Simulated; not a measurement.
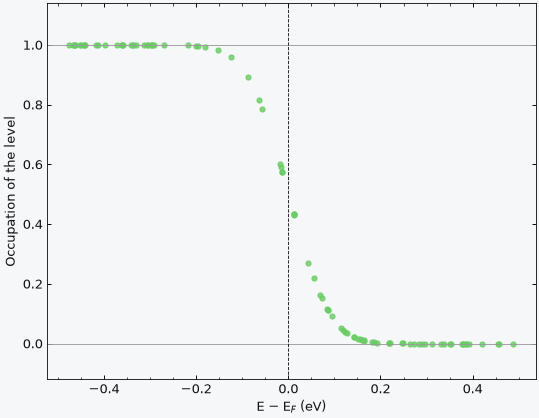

Occupations of the one-electron levels of the k mesh against their energy, from a run on Si, space group Imma (No. 74), 2 atoms in the cell, with the program.

Q: Name the smearing function and its width.

A: Gaussian smearing with a width of 0.1 eV. The occupations stay between 0 and 1 and die off fast, as an error function; the slope at the Fermi level is 1/(√π × width).

The run behind this (2 atoms in its input) needed 4 s of wall time on one thread of Arm Neoverse V1. The host was shared with other jobs. The program was a development build.
